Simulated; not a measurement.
# Cs on the Si site in SiO₂: how the atoms around it move

Cs on the Si site in SiO₂, a crystal with space group P3₁21: charge state −1, in a supercell of 72 atoms whose total spin moment was set to 2 μB. The atoms were relaxed with r²SCAN.

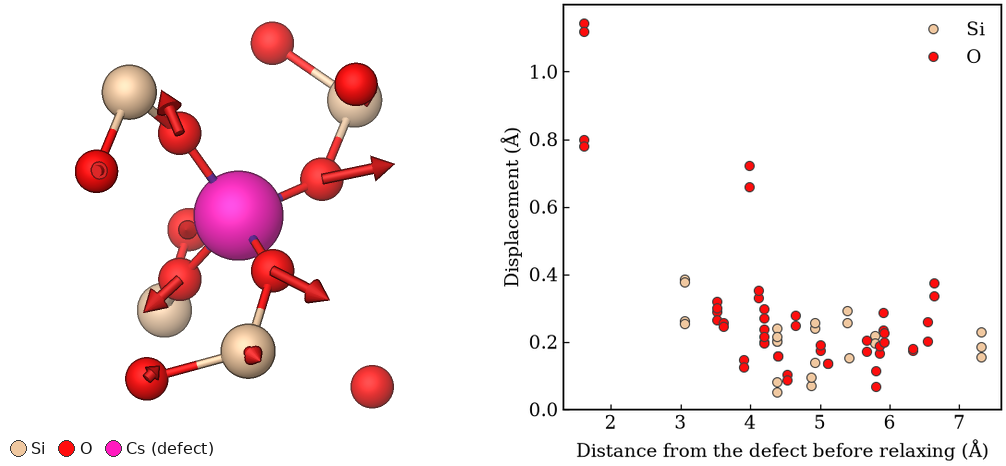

Left: the surroundings of the defect before relaxing, with arrows that show the displacements. Right: how far each other atom moves.

The nearest neighbours of the Cs atom are four O. Their distance from it grows from 1.61 to 2.43 Å on average. Cs itself leaves the site's centre by 0.27 Å. The largest displacement of another atom is 1.14 Å; beyond 4.9 Å, half the shortest distance between a defect and its periodic image, no atom moves by more than 0.38 Å.

Run time: 9.8 min on 4 threads of Arm Neoverse V2, shared host (relaxation of atoms, r2SCAN, spin-polarised, CsSi23O48, 72 atoms, charge -1, k-mesh 1×1×1, cutoff 500 eV).
